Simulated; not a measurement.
# Ca on the La site in CaLa₂S₄: how the atoms around it move

Ca on the La site in CaLa₂S₄, a crystal with space group I4̄2d: charge state −1, in a supercell of 56 atoms. The atoms were relaxed with PBEsol.

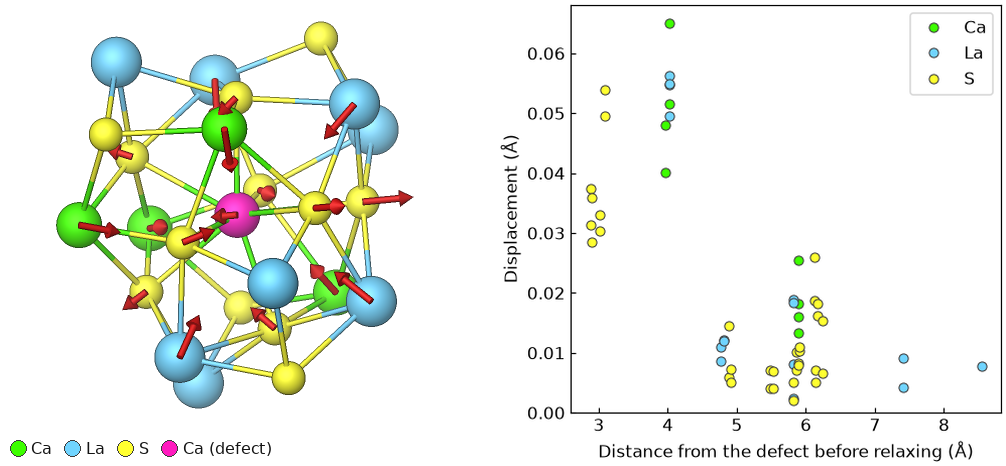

Left: the surroundings of the defect before relaxing, with arrows 23 times as long as the displacements. Right: how far each other atom moves.

The nearest neighbours of the Ca atom are eight S. Some of them move toward it and others away: S from 2.88–3.09 Å to 2.85–3.17 Å. The largest displacement of another atom is 0.06 Å; beyond 6.0 Å, half the shortest distance between a defect and its periodic image, no atom moves by more than 0.03 Å.

Measured cost: 70 s on 4 threads of Arm Neoverse V2, shared host (relaxation of atoms, PBEsol, Ca9La15S32, 56 atoms, charge -1, k-mesh 1×1×1, cutoff 420 eV).
